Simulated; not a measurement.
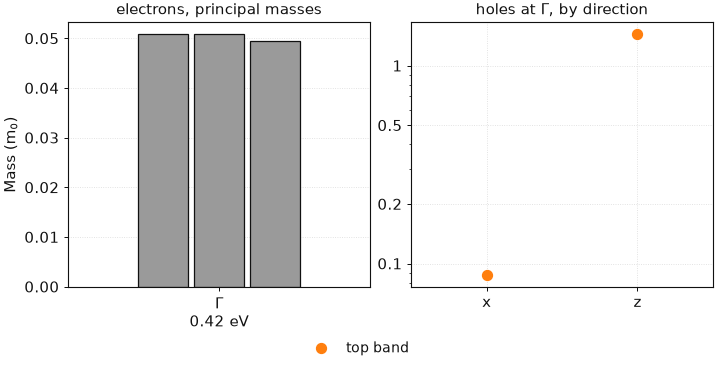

Effective masses at the band extrema of wurtzite CdSe, space group P6_3mc (No. 186), 4 atoms in the cell, in a cell relaxed beforehand (a = 4.301 Å, c = 7.022 Å (hexagonal axes)), in units of the free-electron mass, from finite differences of the levels. Left, the three principal masses of each conduction valley, with its energy above the valence top; right, the masses of the band at the valence top. Each mass comes from the mean inverse mass of a pair of spin states, which spin-orbit coupling splits away from the extremum where the crystal has no centre of inversion.

Method: PBEsol, all-electron LAPW, spin-orbit coupling, no magnetisation, 6×6×4 k mesh, Fermi-Dirac smearing of 0.01 eV.

Question: What are the masses of the lowest valley?

Answer: It lies at Γ, 0.42 eV above the valence top, and is isotropic within 3 % with m* = 0.0503.

Question: How do the hole masses depend on direction?

Answer: Along x (in the plane) 0.0879; along z (along c) 1.45.

Not shown: a further valence band at Γ, 0.033 eV under the top.

LDA, GGA and most meta-GGA functionals understate gaps. An understated gap makes light masses too light.

A run of the calculation behind this (4 atoms in its input) took 2.4 min (wall time) on one thread of Intel Xeon 6975P-C (Granite Rapids), with a peak memory of 0.95 GiB. The command was `dft run input.yaml --threads 1 --pin off --max-ram 3072MiB --backend cpu --events-out ev --progress --plain --runs-dir out`. The host was shared with other jobs. The program was a development build.
